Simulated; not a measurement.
Run report: Gd, single-point calculation

The run: single-point calculation of Gd (P6₃/mmc, 4 atoms in the cell). Method and program: DFT, PBEsol, all-electron LAPW, scalar-relativistic, spin-polarised.

The structure derives from an entry of the Crystallography Open Database. It belongs to a series of runs on one base structure; here: moments start +-+-, LAPW. Figures and captions count atoms from 1; the log counts them from 0 in places.

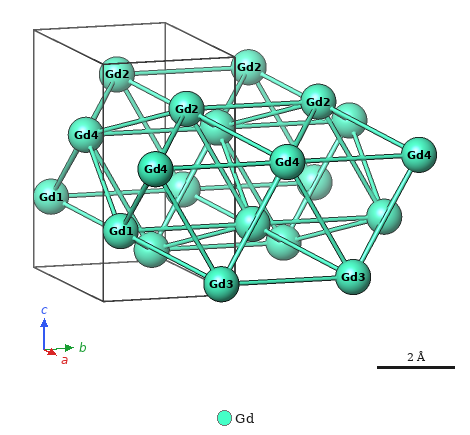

The input geometry (ball-and-stick view of the cell of the calculation, repeated 2 × 2 × 1, seen slightly off an axis; atoms are numbered from 1 in the order of the input).

Key numbers:

| quantity | value |
| --- | --- |
| outcome | converged |
| space group (tolerance 0.01 Å) | P6₃/mmc (194) |
| electrons in bands (core shells apart) | 112 |
| free energy | −1226356.1755 eV |
| Fermi energy | 14.030 eV |
| net moment of the cell | 0.00 μB |
| integrated absolute moment | 29.57 μB |
| pressure | −2.34 GPa |
| largest force (length of the vector) | 0.008 eV/Å |
| hardware | 2 threads of Arm Neoverse V1, 24 GiB of memory available, shared host |
| wall time | 50 s (CPU time 100 s) |
| peak memory | 0.94 GiB |

Input file:
```yaml
crystal:
  lattice:
    - [0.0, 0.0, 5.7826]
    - [3.636, 0.0, 0.0]
    - [0.0, 6.2977367364, 0.0]
  atoms:
    - { symbol: Gd, position: [0.25, 1.0, 0.3333333334], spin: 7.0 }
    - { symbol: Gd, position: [0.25, 0.5, 0.8333333334], spin: -7.0 }
    - { symbol: Gd, position: [0.75, 0.5, 0.1666666666], spin: 7.0 }
    - { symbol: Gd, position: [0.75, 0.0, 0.6666666666], spin: -7.0 }
magnetization:
  spin_polarized: true
kpoints:
  mp_grid: { grid: [5, 7, 4] }
scf:
  occupations: { method: fermi_dirac, width: 0.05 }
hamiltonian:
  xc: pbesol
  pseudopotentials: { kind: all_electron, lapw: { basis_error: 0.001 } }
output:
  forces: true
  stress: true
  eigenvalues: true
  populations: true
```

Launch command:
```bash
dft run input.yaml --threads 2 --pin off --max-ram 6144MiB --backend cpu --events-out ev --progress --plain --runs-dir out
```

The program's output:
```
Gd: projections on atomic orbitals take those of the free atom 1s2 2s2 2p6 3s2 3p6 3d10 4s2 4p6 4d10 4f7 5s2 5p6 5d1 6s2, of charge +0.00 (hamiltonian.pseudopotentials.projection_atoms)
LAPW: plane waves up to 6.394 Å⁻¹, error target 1.0e-3 eV per atom; small_component_spin mean_spin; Gd in spheres of 1.787 Å, 28 of its electrons in bands, Dirac shells [] (how accurate: hamiltonian.pseudopotentials.lapw.basis_error, Limitations)
Engine: dft, aarch64-unknown-linux-gnu
Pseudopotentials: kind: all_electron
Pseudopotential: Gd, LAPW, valence charge 28, lapw/all_electron/scalar/gaussian/Gd, Koelling and Harmon's equation, gaussian nucleus
Functional definition: PBEsol
  exchange = pbesol_x
  correlation = pbesol_c
Crystal: 4 atoms, lattice volume = 132.413 Å³
Basis set: ecut = 155.78793612351632 eV, 589 PW (Γ), exchange–correlation at level 2
Bands: 84, of which v1, the nominal top of the filled ones, is band 56 counted from 1 (55 counted from 0)
Symmetry: 8 space group operations
Space group: Pmmn (ITA 59), of the structure as read, at distance tolerance 5.1e-5 Å
Magnetic group: BNS 59.414 (UNI 512), of the structure as read, at distance tolerance 5.1e-5 Å
k-points: 36 of 140
Non-local potential: Gd, projectors of the file, none
Initial density: superposition of atomic densities (chi_scale 0.1, normalization cell)
Starting moments: Σ|m| = 28 μB on 4 of 4 sites
Starting magnetic order: antiferromagnet; a translation exchanges its spin sublattices: spin-degenerate at every k-point
Initial wavefunctions: plane waves of lowest kinetic energy (no species holds an atomic orbital)
Functional: x = pbesol(κ = 0.804, μ = 0.12345679012345678), c = pbesol(β = 0.046)
iter 1 solved again at ethr=6.49e-5 eV; its pass at ethr=1.00e-1 eV (dr2=7.26e-2 eV) is discarded
SCF iter   1: F=—  HF=-1226355.684929 eV  |F-HF|=—  |Δ(HF+E_count)|=         —  Δρ=6.09e-3 (↑6.09e-3 ↓6.09e-3)  dr2=7.29e-2  dr2_m=3.04e-2  M=0.000 μB ∫|m|=29.174 μB  β_m=0.30  ethr=6.49e-5  ⟨swp⟩=3.0  Hψ=19166  notcnv=0
Mixer restart at iter 1: flushing history
preconditioner: auto → Kerker (q_TF=auto, 2.653 Å⁻¹)  [metal: Δε(μ)=0.009 eV  Ē_g=11.971 eV  σ=0.050 eV  W_gap=0.05  n_scr=42 (ndim 8)  ℏωp=25.8 eV  f_vac=0.000  D(μ)=6.73/eV (n_scr^D=68)]
spin=Collinear: Kerker preconditioning applied to the charge; magnetization (m = ρ↑ − ρ↓) channel mixes plain (no charge-response kernel on spin).
SCF iter   2: F=—  HF=-1226355.717224 eV  |F-HF|=—  |Δ(HF+E_count)|=   3.23e-2  Δρ=4.94e-3 (↑4.94e-3 ↓4.94e-3)  dr2=5.15e-2  dr2_m=1.96e-2  M=0.000 μB ∫|m|=29.296 μB  β_m=0.56  ethr=6.49e-5  ⟨swp⟩=2.1  Hψ=9085  notcnv=0
SCF iter   3: F=—  HF=-1226356.034620 eV  |F-HF|=—  |Δ(HF+E_count)|=   3.17e-1  Δρ=1.66e-3 (↑1.66e-3 ↓1.66e-3)  dr2=8.06e-3  dr2_m=1.97e-3  M=0.000 μB ∫|m|=29.486 μB  β_m=0.47  ethr=4.60e-5  ⟨swp⟩=2.9  Hψ=9504  notcnv=0
SCF iter   4: F=—  HF=-1226356.088305 eV  |F-HF|=—  |Δ(HF+E_count)|=   5.37e-2  Δρ=1.22e-3 (↑1.22e-3 ↓1.22e-3)  dr2=5.72e-3  dr2_m=8.85e-4  M=0.000 μB ∫|m|=29.533 μB  β_m=0.74  ethr=7.20e-6  ⟨swp⟩=2.8  Hψ=8818  notcnv=0
SCF iter   5: F=—  HF=-1226356.162350 eV  |F-HF|=—  |Δ(HF+E_count)|=   7.40e-2  Δρ=6.00e-4 (↑6.00e-4 ↓6.00e-4)  dr2=1.47e-3  dr2_m=2.11e-4  M=0.000 μB ∫|m|=29.552 μB  β_m=0.87  ethr=5.11e-6  ⟨swp⟩=3.0  Hψ=9010  notcnv=0
iter 6 solved again at ethr=4.36e-8 eV; its pass at ethr=1.31e-6 eV (dr2=4.88e-5 eV) is discarded
SCF iter   6: F=—  HF=-1226356.175368 eV  |F-HF|=—  |Δ(HF+E_count)|=   1.30e-2  Δρ=8.96e-5 (↑8.96e-5 ↓8.96e-5)  dr2=4.87e-5  dr2_m=3.85e-6  M=0.000 μB ∫|m|=29.565 μB  β_m=0.93  ethr=4.36e-8  ⟨swp⟩=2.6  Hψ=14775  notcnv=0
SCF iter   7: F=—  HF=-1226356.175490 eV  |F-HF|=—  |Δ(HF+E_count)|=   1.21e-4  Δρ=3.82e-5 (↑3.82e-5 ↓3.82e-5)  dr2=1.03e-5  dr2_m=5.98e-7  M=0.000 μB ∫|m|=29.564 μB  β_m=0.85  ethr=4.35e-8  ⟨swp⟩=3.0  Hψ=8943  notcnv=0
SCF iter   8: F=—  HF=-1226356.175490 eV  |F-HF|=—  |Δ(HF+E_count)|=   3.44e-7  Δρ=1.82e-5 (↑1.82e-5 ↓1.82e-5)  dr2=1.96e-6  dr2_m=1.89e-7  M=0.000 μB ∫|m|=29.564 μB  β_m=0.88  ethr=9.21e-9  ⟨swp⟩=3.0  Hψ=8954  notcnv=0
SCF iter   9: F=—  HF=-1226356.175490 eV  |F-HF|=—  |Δ(HF+E_count)|=   5.63e-7  Δρ=6.28e-6 (↑6.28e-6 ↓6.28e-6)  dr2=1.90e-7  dr2_m=2.65e-8  M=0.000 μB ∫|m|=29.565 μB  β_m=0.94  ethr=1.75e-9  ⟨swp⟩=3.0  Hψ=9030  notcnv=0
SCF iter  10: F=—  HF=-1226356.175491 eV  |F-HF|=—  |Δ(HF+E_count)|=   1.03e-7  Δρ=2.34e-6 (↑2.34e-6 ↓2.34e-6)  dr2=1.38e-8  dr2_m=4.34e-9  M=0.000 μB ∫|m|=29.566 μB  β_m=0.97  ethr=1.70e-10  ⟨swp⟩=3.0  Hψ=9041  notcnv=0
SCF iter  11: F=—  HF=-1226356.175491 eV  |F-HF|=—  |Δ(HF+E_count)|=   1.75e-7  Δρ=1.01e-6 (↑1.01e-6 ↓1.01e-6)  dr2=1.45e-9  dr2_m=1.04e-9  M=0.000 μB ∫|m|=29.566 μB  β_m=0.98  ethr=1.24e-11  ⟨swp⟩=3.0  Hψ=9051  notcnv=0
SCF iter  12: F=-1226356.175491 eV  HF=-1226356.175491 eV  |F-HF|=2.17e-8  |Δ(HF+E_count)|=   5.68e-8  Δρ=7.79e-7 (↑7.79e-7 ↓7.79e-7)  dr2=2.36e-10  dr2_m=6.86e-10  M=0.000 μB ∫|m|=29.566 μB  ethr=7.29e-12 (applied; sched 1.30e-12)  ⟨swp⟩=3.0  Hψ=9009  notcnv=0
SCF 1 converged in 12 iterations: F = -1226356.175491 eV  dr2 = 2.36e-10
```

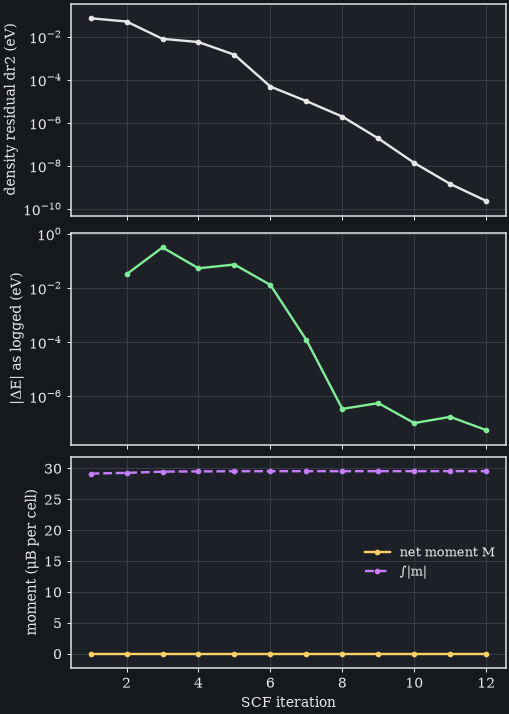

Convergence of the self-consistent field: density residual dr2, size of the energy change and magnetic moment against the SCF iteration. The residual falls at every step. The net moment stays at 0.0 μB per cell.

```
SCF converged after 12 iterations
Magnetization: 0.0000 μB (56.0000 up, 56.0000 down)
Absolute magnetization: 29.5663 μB (∫|ρ↑−ρ↓|)
Spin contamination: 14.3820 ħ² per cell (⟨S²⟩ above its minimum at these occupations)
Per-site moments (μB) at R_I (Å): [(7.305168767837227, 1.786508277766716), (-7.305168767837227, 1.786508277766716), (7.305168767837227, 1.786508277766716), (-7.305168767837227, 1.786508277766716)]
Free energy (F): -1226356.175491 eV
Harris-Foulkes:  -1226356.175491 eV  (|F-HF|=2.17e-8)
Internal energy: -1226356.107508 eV  (E = F + TS)
E sigma→0 (E₀):  -1226356.141499 eV
Entropy (-TS):   -0.067983 eV (-16.996 meV/atom)
Fermi energy:    14.030261 eV
--- Per-component energies (eV) ---
  E_band       = -5037.728812
  E_kinetic    = 1332925.673973
  E_xc         = -26797.346374
  E_electrostatic = -2532484.435108  (all electrons and nuclei)
  E_smearing   = -0.067983  (= −TS)
  E_closure    = 0.000000  (closes the sum)
  E_atoms      = -1226298.433304  (free atoms, spherical and without spin; not in F)
  Σ components = -1226356.175491   (vs F -1226356.175491, Δ=0.00e0)
  Basis errors (estimates in eV, not in F): energy 2.5e-4 per atom: plane waves 1.7e-4 (9.1e-5 summed), levels above the bands 1.4e-46, relativity 2.5e-7, radial functions 7.4e-5, core shells 3.3e-7; eigenvalues (radial functions only) 8.9e-7; not estimated: angular momenta, meshes, grids; target (lapw.basis_error) 1.0e-3; muffin-tin radii Gd 1.787 Å
--- Forces (eV/Å), atoms counted from 1 ---
  atom   1  Gd     0.00000000    -0.00825257    -0.00000000
  atom   2  Gd     0.00000000    -0.00825257    -0.00000000
  atom   3  Gd    -0.00000000     0.00825257     0.00000000
  atom   4  Gd    -0.00000000     0.00825257     0.00000000
  max |Σ_I F_I| component: 0.00e0 eV/Å
--- Stress (GPa, compression-positive) ---
       -2.281825      -0.000000       0.000000
       -0.000000      -2.089770      -0.000000
        0.000000      -0.000000      -2.642155
  P = ⅓ Tr σ = -2.3379 GPa (-23.379 kbar)
--- Band table (eV; the first three rows and the last of 72) ---
  k-point 0 ↑: bands = ["-129.1726", "-129.1726", "-129.1584", "-129.1584", "-129.1500", "-129.1500", "-129.1377", "-129.1377", "-129.1368", "-129.1368", "-123.3176", "-123.3176", "-123.3164", "-123.3164", "-123.3076", "-123.3076", "-123.3036", "-123.3036", "-123.2978", "-123.2978", "-31.0120", "-30.9648", "-27.8828", "-27.8244", "-8.7075", "-8.4601", "-8.4234", "-8.3180", "-8.2039", "-8.1712", "-6.3910", "-6.0782", "-6.0642", "-5.9461", "-5.8038", "-5.7753", "9.4076", "9.4475", "9.4916", "9.5129", "9.5161", "9.5264", "9.5314", "9.5327", "9.5388", "9.5399", "9.5425", "9.5436", "9.5585", "9.5642", "9.5786", "12.0059", "12.4626", "12.7854", "13.1478", "14.3722", "14.5169", "14.5740", "14.5789", "14.6399", "14.6492", "14.6646", "14.6678", "14.6854", "14.6968", "14.7010", "14.7285", "14.7652", "14.8167", "14.8258", "15.4662", "15.4790", "15.8253", "15.9081", "15.9303", "16.0169", "16.4697", "16.5455", "16.9101", "17.3744", "17.4186", "19.0866", "19.4456", "19.9770"]
  k-point 1 ↑: bands = ["-129.1726", "-129.1726", "-129.1584", "-129.1584", "-129.1500", "-129.1500", "-129.1377", "-129.1377", "-129.1368", "-129.1368", "-123.3176", "-123.3176", "-123.3164", "-123.3164", "-123.3076", "-123.3076", "-123.3036", "-123.3036", "-123.2978", "-123.2978", "-31.0119", "-30.9649", "-27.8830", "-27.8244", "-8.7048", "-8.4425", "-8.4154", "-8.3169", "-8.2064", "-8.1710", "-6.3934", "-6.1009", "-6.0835", "-5.9480", "-5.8020", "-5.7758", "9.4471", "9.4917", "9.5048", "9.5151", "9.5203", "9.5261", "9.5311", "9.5389", "9.5396", "9.5408", "9.5431", "9.5563", "9.5633", "9.5787", "9.7841", "11.9196", "12.3280", "13.0620", "13.4005", "14.2709", "14.4684", "14.5168", "14.5740", "14.6369", "14.6512", "14.6564", "14.6724", "14.6724", "14.6865", "14.7009", "14.7034", "14.7315", "14.8248", "14.8403", "15.2394", "15.3764", "15.6234", "15.7769", "15.7935", "16.2886", "16.4784", "16.8157", "16.8868", "17.0664", "17.1112", "18.9206", "19.0178", "19.2950"]
  k-point 2 ↑: bands = ["-129.1726", "-129.1726", "-129.1584", "-129.1584", "-129.1500", "-129.1500", "-129.1377", "-129.1377", "-129.1368", "-129.1368", "-123.3176", "-123.3176", "-123.3164", "-123.3164", "-123.3076", "-123.3076", "-123.3036", "-123.3036", "-123.2978", "-123.2978", "-31.0118", "-30.9649", "-27.8833", "-27.8244", "-8.7022", "-8.4220", "-8.4100", "-8.3159", "-8.2090", "-8.1708", "-6.3957", "-6.1251", "-6.1016", "-5.9500", "-5.8003", "-5.7763", "9.4467", "9.4919", "9.5025", "9.5141", "9.5193", "9.5258", "9.5307", "9.5390", "9.5391", "9.5391", "9.5427", "9.5542", "9.5625", "9.5788", "10.5201", "11.0478", "12.7325", "13.4318", "13.9470", "14.1393", "14.1916", "14.3642", "14.4840", "14.6343", "14.6520", "14.6543", "14.6759", "14.6770", "14.6853", "14.7007", "14.7043", "14.7128", "14.8278", "14.8288", "14.8974", "14.9400", "15.4358", "15.8141", "15.8624", "16.1148", "16.7928", "16.8266", "17.0628", "17.3413", "17.4419", "17.8473", "17.8613", "18.4510"]
  k-point 35 ↓: bands = ["-129.1726", "-129.1726", "-129.1584", "-129.1584", "-129.1500", "-129.1500", "-129.1377", "-129.1377", "-129.1368", "-129.1368", "-123.3176", "-123.3176", "-123.3164", "-123.3164", "-123.3076", "-123.3076", "-123.3036", "-123.3036", "-123.2978", "-123.2978", "-30.9721", "-30.9689", "-27.8334", "-27.8294", "-8.7004", "-8.6870", "-8.4057", "-8.3934", "-8.3095", "-8.2906", "-6.3773", "-6.3618", "-6.0580", "-6.0400", "-5.9379", "-5.9170", "9.4759", "9.4826", "9.5056", "9.5101", "9.5141", "9.5216", "9.5248", "9.5294", "9.5401", "9.5464", "9.5489", "9.5502", "9.5816", "9.5819", "12.0889", "12.1741", "12.5267", "12.6092", "13.8633", "13.8932", "14.1803", "14.1891", "14.5190", "14.5348", "14.6405", "14.6411", "14.6454", "14.6487", "14.6609", "14.6782", "14.7189", "14.7270", "14.7601", "14.7716", "14.8355", "14.8445", "15.8529", "15.9209", "16.1857", "16.2490", "16.7413", "16.7855", "17.8014", "17.8826", "19.2985", "19.4628", "19.8690", "19.8691"]
--- Löwdin populations: 4 sites ---
  site symbol       q [e]    m [muB]
     0     Gd     63.9676     7.4408
     1     Gd     63.9676    -7.4408
     2     Gd     63.9676     7.4408
     3     Gd     63.9676    -7.4408
  spilling = 0.000506 (of n_electrons = 256.000000)
```

File populations.tsv:
```
# site	symbol	l	j	q_up	q_dn
# orbitals = lowdin
# n_electrons = 256.000000
# spilling = 0.000506
# projection_atom_Gd: 1s2 2s2 2p6 3s2 3p6 3d10 4s2 4p6 4d10 4f7 5s2 5p6 5d1 6s2
0	Gd	0_1S	-	1.000000	1.000000
0	Gd	0_2S	-	0.999989	0.999990
0	Gd	0_3S	-	0.999863	0.999867
0	Gd	0_4S	-	0.998527	0.998580
0	Gd	0_5S	-	0.975810	0.979723
0	Gd	0_6S	-	0.416414	0.371651
0	Gd	1_2P	-	3.000000	3.000000
0	Gd	1_3P	-	2.999996	2.999998
0	Gd	1_4P	-	2.999887	2.999874
0	Gd	1_5P	-	2.981517	2.969054
0	Gd	2_3D	-	4.999997	4.999999
0	Gd	2_4D	-	4.999964	4.999938
0	Gd	2_5D	-	1.340788	0.830464
0	Gd	3_4F	-	6.991448	0.114284
1	Gd	0_1S	-	1.000000	1.000000
1	Gd	0_2S	-	0.999990	0.999989
1	Gd	0_3S	-	0.999867	0.999863
1	Gd	0_4S	-	0.998580	0.998527
1	Gd	0_5S	-	0.979723	0.975810
1	Gd	0_6S	-	0.371651	0.416414
1	Gd	1_2P	-	3.000000	3.000000
1	Gd	1_3P	-	2.999998	2.999996
1	Gd	1_4P	-	2.999874	2.999887
1	Gd	1_5P	-	2.969054	2.981517
1	Gd	2_3D	-	4.999999	4.999997
1	Gd	2_4D	-	4.999938	4.999964
1	Gd	2_5D	-	0.830464	1.340788
1	Gd	3_4F	-	0.114284	6.991448
2	Gd	0_1S	-	1.000000	1.000000
2	Gd	0_2S	-	0.999989	0.999990
2	Gd	0_3S	-	0.999863	0.999867
2	Gd	0_4S	-	0.998527	0.998580
2	Gd	0_5S	-	0.975810	0.979723
2	Gd	0_6S	-	0.416414	0.371651
2	Gd	1_2P	-	3.000000	3.000000
2	Gd	1_3P	-	2.999996	2.999998
2	Gd	1_4P	-	2.999887	2.999874
2	Gd	1_5P	-	2.981517	2.969054
2	Gd	2_3D	-	4.999997	4.999999
2	Gd	2_4D	-	4.999964	4.999938
2	Gd	2_5D	-	1.340788	0.830464
2	Gd	3_4F	-	6.991448	0.114284
3	Gd	0_1S	-	1.000000	1.000000
3	Gd	0_2S	-	0.999990	0.999989
3	Gd	0_3S	-	0.999867	0.999863
3	Gd	0_4S	-	0.998580	0.998527
3	Gd	0_5S	-	0.979723	0.975810
3	Gd	0_6S	-	0.371651	0.416414
3	Gd	1_2P	-	3.000000	3.000000
3	Gd	1_3P	-	2.999998	2.999996
3	Gd	1_4P	-	2.999874	2.999887
3	Gd	1_5P	-	2.969054	2.981517
3	Gd	2_3D	-	4.999999	4.999997
3	Gd	2_4D	-	4.999938	4.999964
3	Gd	2_5D	-	0.830464	1.340788
3	Gd	3_4F	-	0.114284	6.991448
```

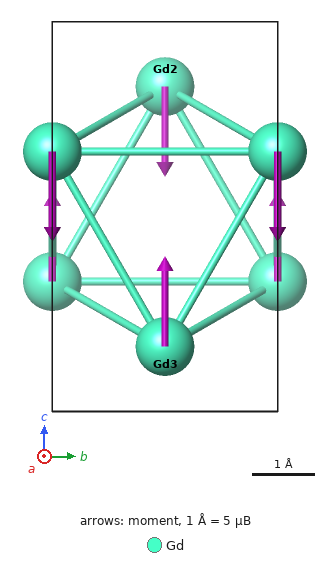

Magnetic moments of the sites as pink arrows (ball-and-stick view of the cell of the calculation, along the a axis; atoms are numbered from 1 in the order of the input); small moments hardly show. The run is collinear, so the axis drawn is arbitrary. Site moments: Gd1 (7.31 μB); Gd2 (−7.31 μB); Gd3 (7.31 μB); Gd4 (−7.31 μB). They are counted near the atoms and needn't add up to the moment of the cell.
